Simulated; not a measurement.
# Polarisability and absorbance of two-dimensional CdHClO, part 2 of 2

Wanted: the polarisability per area and the absorbance of a CdHClO sheet.

DFT, PBE, plane-wave PAW, default files, scalar-relativistic, independent-particle optical response without local fields.

So far: The starting structure; Relaxation.

## (3) Ground state and bands

The self-consistent density comes first; it also tells whether there is a gap, which decides the occupations and the need for a Drude term.

This step: DFT, PBE, plane-wave PAW, default files, scalar-relativistic, ground state.

Contents of input.yaml:

```yaml
crystal:
  lattice:
    - [3.723486505, 0.0, 0.0]
    - [1.8617432525, 3.224633904, 0.0]
    - [0.0, 0.0, 30.6892188704]
  atoms:
    - { symbol: Cd, position: [0.0, 0.0, 0.3104816964] }
    - { symbol: Cl, position: [0.3333333333, 0.3333333333, 0.2610370799] }
    - { symbol: O, position: [0.6666666667, 0.6666666667, 0.3443262109] }
    - { symbol: H, position: [0.6666666667, 0.6666666667, 0.3759549767] }
  periodic: [true, true, false]
kpoints:
  mp_grid: { grid: [8, 8, 1] }
  band_path:
    path:
      - [0.0, 0.0, 0.0]
      - [0.0, -0.5, 0.0]
      - [0.33333333, -0.33333333, 0.0]
      - [0.0, 0.0, 0.0]
    npoints: 20
scf:
  occupations: { method: fermi_dirac, width: 0.05 }
  n_extra_bands: 8
hamiltonian:
  xc: pbe
  pseudopotentials: { kind: paw }
output:
  forces: true
  stress: true
  populations: true
  write_bands: true
```

On the command line:

```bash
dft run input.yaml --threads 4 --pin off --max-ram 8192MiB --backend cpu --events-out ev --progress --plain --runs-dir out
```

Numbers of over 12 decimals in the logs are rounded to 6 here.

Log:

```text
[...]
Crystal: 4 atoms, lattice volume = 368.482 Å³
Basis set: ecut = 420 eV, 7243 PW (Γ), exchange–correlation on 50×50×432 points (8 copies of the dense FFT grid, shifted against one another)
Bands: 25, of which v1, the nominal top of the filled ones, is band 17 counted from 1 (16 counted from 0)
Symmetry: 6 space group operations
[...]
k-points: 10 of 64 (time reversal used)
[...]
SCF iter   1: F=—  HF=-9918.905783 eV  |F-HF|=—  |Δ(HF+E_count)|=         —  Δρ=1.15e-3  dr2=6.42e-3  ethr=1.77e-3  ⟨swp⟩=10.7  Hψ=1711  notcnv=0  defer=11
[...]
SCF iter   8: F=-9918.906415 eV  HF=-9918.906415 eV  |F-HF|=3.12e-9  |Δ(HF+E_count)|=   1.04e-8  Δρ=2.32e-6  dr2=2.14e-8  ethr=2.94e-10  ⟨swp⟩=18.5  Hψ=1624  notcnv=0
SCF 1 converged in 8 iterations: F = -9918.906415 eV  dr2 = 2.14e-8
[...]
NSCF: frozen V_eff on 61 k-points
SCF converged after 8 iterations
Free energy (F): -9918.906415 eV
[...]
Internal energy: -9918.906415 eV  (E = F + TS)
E sigma→0 (E₀):  -9918.906415 eV
Fermi energy:    -4.849439 eV
[...]
--- Forces (eV/Å), atoms counted from 1 ---
  atom   1  Cd    -0.00000000    -0.00000000     0.00047584
  atom   2  Cl     0.00000000    -0.00000000    -0.00137925
  atom   3  O      0.00000000     0.00000000     0.00457877
  atom   4  H      0.00000000     0.00000000    -0.00360910
  max |Σ_I F_I| component: 6.62e-5 eV/Å
--- 2D stress c σ (N/m, compression-positive) ---
        0.006003       0.000000       0.000000
       -0.000000       0.006003       0.000000
        0.000000       0.000000       0.000000
  P = ½ c Tr σ = 0.0060 N/m
--- Band table (eV; the first three rows and the last of 10) ---
  k-point 0: bands = [... 13 lower, -7.0783, -7.0783, -6.1778, -6.1778, -3.6150 (-3.6150°), -1.9051 (-1.9197°), -1.2709, -0.3293, ... 4 higher]
  k-point 1: bands = [... 13 lower, -7.3011, -7.1650, -6.5240, -6.2164, -3.2321 (-3.2321°), -1.6553 (-1.6725°), -1.0411, -0.0537, ... 4 higher]
  k-point 2: bands = [... 13 lower, -7.6051, -7.4076, -7.0097, -6.2744, -2.3876 (-2.3876°), -1.0283 (-1.0379°), -0.4238, 0.5494, ... 4 higher]
  k-point 9: bands = [... 13 lower, -8.3569, -7.9558, -7.2629, -6.4437, -0.5066, 0.5793 (0.5793°), 1.4457 (1.4457°), 2.5031, ... 4 higher]
  ° read free of the cell's end (the report's vacuum.weakly_bound_levels)
--- Löwdin populations: 4 sites ---
  site symbol       q [e]
     0     Cd     18.6136
     1     Cl      7.5689
     2      O      6.9696
     3      H      0.6176
  spilling = 0.006769 (of n_electrons = 34.000000)
```

It took 7.8 s on 4 threads of Intel Xeon Platinum 8259CL at 2.50GHz (Skylake/Cascade Lake), shared host; peak memory 0.82 GiB.

The column dr2 measures how far the density is from self-consistency, as an energy; F and HF (Harris–Foulkes) agree once it is small.

Numbers from this step:

```
free energy                  : -9918.9064 eV
Fermi energy                 : -4.849 eV
gap by band count            : 2.563 eV
electrons                    : 34
symmetry operations          : 6
gap on the k-mesh            : 2.563 eV
gap on the path              : 2.563 eV
least direct gap on the path : 2.563 eV
```

There is a gap, 2.56 eV on the path, so no carriers' term is needed.

Electronic bands along the path, in eV, zero at the Fermi level; v1 is the highest filled band, c1 the lowest empty one:

| point | v4 | v3 | v2 | v1 | c1 | c2 | c3 | c4 |
| --- | --- | --- | --- | --- | --- | --- | --- | --- |
| Γ | -2.23 | -2.23 | -1.33 | -1.33 | 1.23 | 2.94 | 3.58 | 4.52 |
| M | -3.58 | -2.96 | -1.98 | -1.46 | 3.77 | 4.93 | 5.71 | 6.51 |
| K | -3.52 | -3.04 | -2.58 | -1.58 | 4.45 | 5.57 | 6.62 | 6.85 |
| Γ | -2.23 | -2.23 | -1.33 | -1.33 | 1.23 | 2.94 | 3.58 | 4.52 |

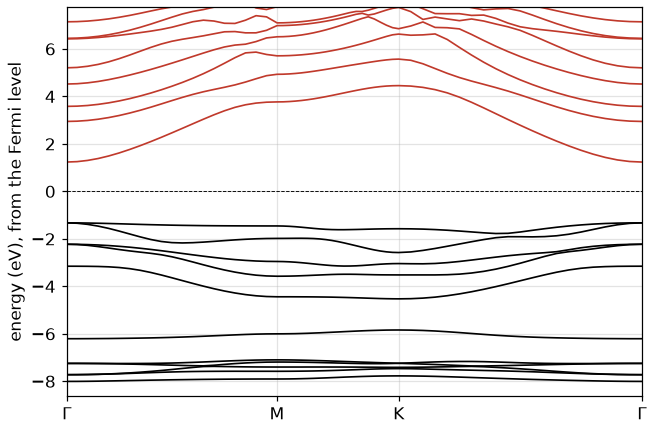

Electronic bands along the path; lines of filled and empty bands in two colours.

## (4) Spectrum

With the density converged, the vertical transitions are summed over the zone.

This step: DFT, PBE, plane-wave PAW, default files, scalar-relativistic, independent-particle optical response without local fields.

input.yaml, the sections that differ from step 3:

```yaml
kpoints:
  mp_grid: { grid: [8, 8, 1] }
scf:
  occupations: { method: fixed }
output:
  optics:
    e_range: [0, 15]
    de: 0.05
    sigma: 0.1
    nscf_kmesh: { grid: [15, 15, 1] }
    bands: { spectra_wanted_up_to: 15 }
# crystal, hamiltonian: as in step 3
```

Log:

```text
[...]
Crystal: 4 atoms, lattice volume = 368.482 Å³
Basis set: ecut = 420 eV, 7243 PW (Γ)
Bands: 21, of which v1, the nominal top of the filled ones, is band 17 counted from 1 (16 counted from 0)
Symmetry: 6 space group operations
[...]
k-points: 10 of 64 (time reversal used)
[...]
SCF iter   1: F=—  HF=-9918.906955 eV  |F-HF|=—  |Δ(HF+E_count)|=         —  Δρ=1.11e-3  dr2=6.31e-3  ethr=1.77e-3  ⟨swp⟩=6.3  Hψ=1019  notcnv=0  defer=20
[...]
SCF iter  11: F=-9918.906492 eV  HF=-9918.906492 eV  |F-HF|=4.91e-11  |Δ(HF+E_count)|=  1.27e-11  Δρ=3.01e-8  dr2=1.46e-12  ethr=1.00e-12  ⟨swp⟩=15.8  Hψ=1203  notcnv=0
SCF 1 converged in 11 iterations: F = -9918.906492 eV  dr2 = 1.46e-12
[...]
output.optics: what the bands over the 73 summed would add to eps1, eps2 and the energy-loss function is held between a lower and an upper bound (7 Lanczos steps). eps1, eps2 and their loss function (loss_summed_bands) are given on every row as the summed bands alone make them. Along an axis, on a row where the two bounds hold the loss function to about 1 % of the greater of itself and 0.5 % of |1/eps|, its cell (loss_completed) is given, with the completed eps1 and eps2 that it is formed of (a cell that is left empty reads nan in the table and null in the record). The two bounds hold it so along every axis on all 301 rows up to 15.000 eV. [rest of the remark cut]
SCF converged after 11 iterations
Free energy (F): -9918.906492 eV
[...]
Internal energy: -9918.906492 eV  (E = F + TS)
E sigma→0 (E₀):  -9918.906492 eV
Fermi energy:    -6.177791 eV
[...]
--- Band table (eV; the first three rows and the last of 10) ---
  k-point 0: bands = [... 13 lower, -7.0783, -7.0783, -6.1778, -6.1778, -3.6144 (-3.6144°), -1.9096 (-1.9263°), -1.3038, -0.3426]
  k-point 1: bands = [... 13 lower, -7.3011, -7.1649, -6.5240, -6.2164, -3.2314 (-3.2314°), -1.6604 (-1.6801°), -1.0737, -0.0694]
  k-point 2: bands = [... 13 lower, -7.6050, -7.4076, -7.0097, -6.2744, -2.3867 (-2.3867°), -1.0313 (-1.0425°), -0.4575, 0.5333]
  k-point 9: bands = [... 13 lower, -8.3569, -7.9558, -7.2629, -6.4437, -0.5065, 0.5803 (0.5803°), 1.4474, 2.4935]
  ° read free of the cell's end (the report's vacuum.weakly_bound_levels)
```

Wall time 41 s (4 threads); peak memory 1.4 GiB; 2.6 min of CPU time.

Read-outs, printed or worked out from the files:

* static polarisability along x: 1.223 Å
* onset (0.5 % absorbance, or the direct gap if higher): 3.378 eV
* strongest absorbance peak: 11.61 eV
* peak absorbance: 10.74 %
* least direct gap on the mesh: 2.563 eV
* bands summed: 73
* spectra valid up to: 21.11 eV
* program's estimate of the k-sum error in Im epsilon: 0.06 %
* electrons in the f-sum: 12.88

The absorbance of the free sheet, E ∥ x or y has structure finer than the step of the table below, so its rows give means over 1 eV, whole bins alone (the curve runs from 0 to 15 eV). Peaks (eV: height): 6.8: 8.21, 7.9: 8.42, 9.6: 7.93, 11.2: 9.68, 11.6: 10.7, 14.5: 6.88.

Table of absorbance of the free sheet, E ∥ x or y by photon energy; means over each step:

| photon energy (eV) | absorbance of the free sheet, E ∥ x or y (%) |
| --- | --- |
| 2 | 2.0e-4 |
| 3 | 0.246 |
| 4 | 1.94 |
| 5 | 2.19 |
| 6 | 4.85 |
| 7 | 7.25 |
| 8 | 7.16 |
| 9 | 4.81 |
| 10 | 7.08 |
| 11 | 8.98 |
| 12 | 9.14 |
| 13 | 5.49 |
| 14 | 5.56 |

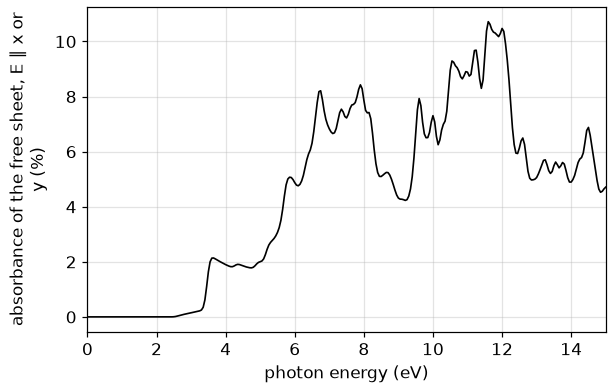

Absorbance of the free sheet, E ∥ x or y, plotted against photon energy.

The Im polarisability per area, E ∥ x or y has structure finer than the step of the table below, so its rows give means over 0.5 eV, whole bins alone (the curve runs from 0 to 15 eV). Peaks (eV: height): 3.60: 0.951, 6.70: 2.09, 7.90: 1.83, 9.60: 1.41, 10.55: 1.53, 11.60: 1.63.

Im polarisability per area, E ∥ x or y against photon energy; means over each step:

| photon energy (eV) | Im polarisability per area, E ∥ x or y (Å) |
| --- | --- |
| 2.0 | 0 |
| 2.5 | 0.0115 |
| 3.0 | 0.0773 |
| 3.5 | 0.603 |
| 4.0 | 0.769 |
| 4.5 | 0.658 |
| 5.0 | 0.660 |
| 5.5 | 0.975 |
| 6.0 | 1.36 |
| 6.5 | 1.71 |
| 7.0 | 1.72 |
| 7.5 | 1.69 |
| 8.0 | 1.66 |
| 8.5 | 1.05 |
| 9.0 | 0.822 |
| 9.5 | 1.10 |
| 10.0 | 1.13 |
| 10.5 | 1.36 |
| 11.0 | 1.41 |
| 11.5 | 1.46 |
| 12.0 | 1.44 |
| 12.5 | 0.841 |
| 13.0 | 0.667 |
| 13.5 | 0.671 |
| 14.0 | 0.622 |
| 14.5 | 0.705 |

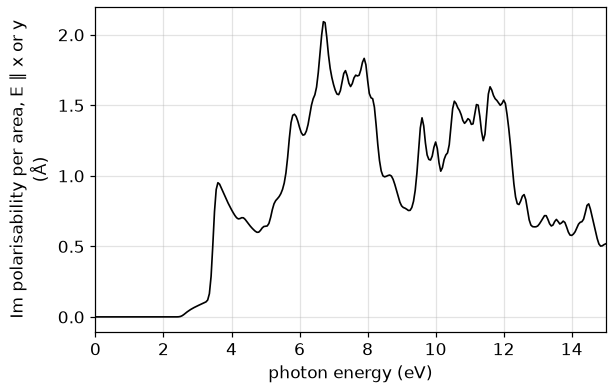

Im polarisability per area, E ∥ x or y, plotted against photon energy.

Re polarisability per area, E ∥ x or y against photon energy:

| photon energy (eV) | Re polarisability per area, E ∥ x or y (Å) |
| --- | --- |
| 0 | 1.22 |
| 1 | 1.25 |
| 2 | 1.36 |
| 3 | 1.66 |
| 4 | 1.41 |
| 5 | 1.55 |
| 6 | 1.39 |
| 7 | 0.696 |
| 8 | 0.0317 |
| 9 | 0.240 |
| 10 | 0.358 |
| 11 | 0.116 |
| 12 | -0.485 |
| 13 | -0.359 |
| 14 | -0.268 |
| 15 | -0.312 |

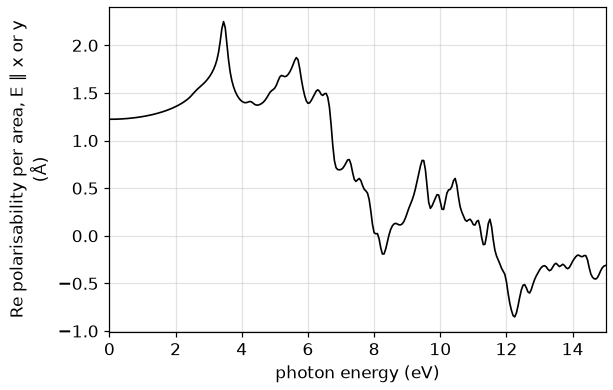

Re polarisability per area, E ∥ x or y against photon energy.

## (5) Static response with local fields

A static field by perturbation theory: the induced potential is included, and the Born charges come with it.

This step: DFT, PBE, plane-wave PAW, default files, scalar-relativistic, static field response by perturbation theory with local fields.

Edit input.yaml of step 4 so:

```diff
@@ -18,8 +18,2 @@
   pseudopotentials: { kind: paw }
-output:
-  optics:
-    e_range: [0, 15]
-    de: 0.05
-    sigma: 0.1
-    nscf_kmesh: { grid: [15, 15, 1] }
-    bands: { spectra_wanted_up_to: 15 }
+dielectric: {}
```

Log:

```text
[...]
Crystal: 4 atoms, lattice volume = 368.482 Å³
Basis set: ecut = 420 eV, 7243 PW (Γ), exchange–correlation on 50×50×432 points (8 copies of the dense FFT grid, shifted against one another)
Bands: 21, of which v1, the nominal top of the filled ones, is band 17 counted from 1 (16 counted from 0)
Symmetry: 6 space group operations
k-points: 21 of 64 (irreducible under 2 space group operations, time reversal used)
[...]
SCF iter   1: F=—  HF=-9918.906803 eV  |F-HF|=—  |Δ(HF+E_count)|=         —  Δρ=1.11e-3  dr2=6.29e-3  ethr=1.77e-3  ⟨swp⟩=6.4  Hψ=2127  notcnv=0  defer=42
[...]
SCF iter  10: F=-9918.906415 eV  HF=-9918.906415 eV  |F-HF|=2.18e-11  |Δ(HF+E_count)|=  4.80e-10  Δρ=1.07e-7  dr2=2.88e-11  ethr=1.00e-12  ⟨swp⟩=14.3  Hψ=2912  notcnv=0
SCF 1 converged in 10 iterations: F = -9918.906415 eV  dr2 = 2.88e-11
[...]
DFPT response loops at Γ: preconditioner auto → none (the input reference at scf.mixing.eps_inf says where Resta's filter doesn't serve); β = 0.50; Broyden in place of MSR1
── the response to a field inside a basis, on 8×8×1 k-points: an SCF that follows is theirs, and a resumed run solves both again ──
Bands: 18, of which v1, the nominal top of the filled ones, is band 17 counted from 1 (16 counted from 0)
k-points: 20 of 64 (irreducible under 2 space group operations, time reversal used)
[...]
Eigensolver: Dense (20 Hₖ)
SCF iter   1: F=—  HF=-9918.901607 eV  |F-HF|=—  |Δ(HF+E_count)|=         —  Δρ=1.57e-4  dr2=1.72e-5  ethr=1.00e-1
[...]
SCF iter   5: F=-9918.901618 eV  HF=-9918.901618 eV  |F-HF|=1.06e-9  |Δ(HF+E_count)|=   4.36e-8  Δρ=3.22e-6  dr2=1.91e-8  ethr=8.53e-10
SCF 1 converged in 5 iterations: F = -9918.901618 eV  dr2 = 1.91e-8
[...]
SCF converged after 10 iterations
Free energy (F): -9918.906415 eV
[...]
Internal energy: -9918.906415 eV  (E = F + TS)
E sigma→0 (E₀):  -9918.906415 eV
Fermi energy:    -6.177831 eV
[...]
--- Band table (eV; the first three rows and the last of 21) ---
  k-point 0: bands = [... 13 lower, -7.0783, -7.0783, -6.1778, -6.1778, -3.6148 (-3.6148°), -1.9025 (-1.9172°), -1.2696, -0.3275]
  k-point 1: bands = [... 13 lower, -7.3012, -7.1650, -6.5240, -6.2164, -3.2318 (-3.2318°), -1.6527 (-1.6700°), -1.0398, -0.0516]
  k-point 2: bands = [... 13 lower, -7.6051, -7.4076, -7.0098, -6.2744, -2.3873 (-2.3873°), -1.0263 (-1.0359°), -0.4220, 0.5515]
  k-point 20: bands = [... 13 lower, -8.3372, -7.8036, -7.0680, -6.5210, -0.8823 (-0.8822°), -0.0547 (-0.0547°), 1.2168, 1.9948]
  ° read free of the cell's end (the report's vacuum.weakly_bound_levels)
--- Dielectric response (ions clamped): 3 representative field directions + reference, inside a basis on a mesh of 64 k-points (Σ response iterations 18) ---
  ε∞ (high-frequency dielectric tensor):
        1.466082     0.000000    -0.000000
        0.000000     1.466082     0.000000
       -0.000000     0.000000     1.123049
  α∞ (the layer's polarisability for a field applied outside it; Å, Gaussian; ε∞ is over the cell's 30.689 Å):
        1.138253     0.000000    -0.000000
        0.000000     1.138253     0.000000
       -0.000000     0.000000     0.300506
  Born effective charges Z* (e; rows j = field, columns β = displacement):
    site 0:
         2.58771    0.00000    0.00000
        -0.00000    2.58771    0.00000
        -0.00000   -0.00000    0.53764
    site 1:
        -1.27875   -0.00000    0.00000
        -0.00000   -1.27875    0.00000
         0.00000    0.00000   -0.22711
    site 2:
        -1.52753    0.00000    0.00000
         0.00000   -1.52753   -0.00000
         0.00000    0.00000   -0.32990
    site 3:
         0.21858    0.00000   -0.00000
        -0.00000    0.21858    0.00000
         0.00000    0.00000    0.01937
  Z* charge neutrality: 3.814e-3 e pre-enforcement
  solved inside a basis spanned on kpoints, on 8×8×1 k-points, its susceptibility summed on 12×12×1: ε∞ is read to err by 2.1e-3, Z* by 2.2e-2 e (field_mesh: kpoints solves on kpoints); Z* is corrected for what the basis lacks
```

The job ended after 36 s (4 threads; peak memory 1.3 GiB; 2.2 min of CPU time).

Numbers from this step:

| Property | Result |
| --- | --- |
| static polarisability along x | 1.138 Å |

Polarisability per area with local fields (Å):

```
1.14 0.00 0.00
0.00 1.14 0.00
0.00 0.00 0.30
```

Diagonal elements. Born, by row:

| atom | Z*xx (e) | Z*yy (e) | Z*zz (e) |
| --- | --- | --- | --- |
| Cd1 | 2.588 | 2.588 | 0.538 |
| Cl2 | -1.279 | -1.279 | -0.227 |
| O3 | -1.528 | -1.528 | -0.33 |
| H4 | 0.219 | 0.219 | 0.019 |

The principal values of the polarisability per area with local fields are 0.30, 1.14 and 1.14 Å.

## (6) Outcome

```yaml
gap_on_the_path: 2.56 eV
least_direct_gap_on_the_path: 2.56 eV
static_polarisability_along_x: 1.22 Å
onset_0p5_absorbance_or_the_direct_gap_if_higher: 3.38 eV
strongest_absorbance_peak: 11.6 eV
peak_absorbance: 10.7 %
static_polarisability_along_x_static_response_with_local_fields: 1.14 Å
```

What this shows: At this level (PBE, independent particles) the CdHClO sheet has a static in-plane polarisability of 1.22 Å (1.14 Å with local fields) and absorbs 0.0 % of green light at normal incidence. The gap on the path is direct, 2.56 eV. The absorbance passes 0.5 % only at 3.38 eV, 0.81 eV above the least direct gap: the lowest transitions are weak or forbidden for this polarisation, or few states take part. In the base run the highest peak of the absorbance is 10.7 % of normally incident light, at 11.61 eV (E ∥ x, up to 15 eV). With local fields and the functional's kernel the static response is 1.14 against 1.22 for independent particles (-7 %). In the base spectrum excitons and phonon-assisted transitions are missing, and so are local fields; PBE gaps are as a rule too small, which pulls the onset down and the polarisability up. In the base run ε includes the program's bounded estimate of what the bands above those summed add. In the base run the cell is 30.7 Å high, and the in-plane polarisability is (ε − 1) times that height over 4π; a run in another cell uses its own height.

[Logs are printed without paths, hosts, clocks, repeated set-up lines and the standing remarks that a program may print on its own settings, such as how far it seeks lower states.]

[Hosts, paths, dates, database ids (printed as entryN), source tags and the programs' standing remarks are cut or masked in the printed files.]
